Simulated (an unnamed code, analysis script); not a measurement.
# BaMn₂P₂: fixed-moment calculation

BaMn₂P₂ in the tetragonal space group I4/mmm, a = 4.037 Å and c = 13.061 Å. The total spin moment was held at a series of values (the cell holds 5 atoms), computed with PBEsol in the unnamed code (a plane-wave cutoff of 420 eV and 13 × 13 × 13 k-points). The second plot shows the slope dE/dM, which is the magnetic field needed to hold each moment (1 meV/μB is 17.3 T). Energies count from the state without a moment.

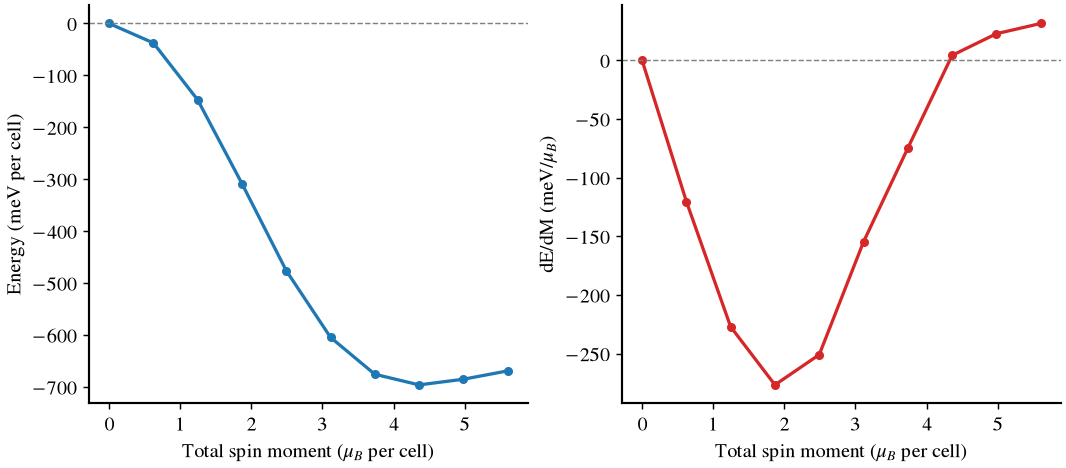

The curve falls from the start: without spin the crystal is unstable towards a moment, as by Stoner's criterion. A run with a free moment settles at 4.31 μB per cell, where the slope vanishes. The lowest point of the curve is 696 meV below the state without spin. Holding 5.60 μB would take about 540 T. Only uniform moments are compared here, while the real crystal is an antiferromagnet below about 795 K (arXiv:2402.06432).

Wall times in the study that this comes from, which may hold more runs than are used here (unnamed code, BaMn2P2, 5 atoms, k-mesh 13×13×13, cutoff 420 eV), on shared hosts:

| run | level | hardware | runs | wall time |
| --- | --- | --- | --- | --- |
| SCF, from a saved state | PBEsol, spin-polarised | 2 threads of Arm Neoverse N1 | 1 | 77 s |
| SCF | PBEsol | 1 thread of Arm Neoverse N1 | 2 | 68 s each |
| SCF | PBEsol, spin-polarised | 1 thread of Arm Neoverse N1 | 13 | 2.5 to 5.8 min each |

Each time is that of one step. Some steps read the files of earlier runs, which need not all be listed here.
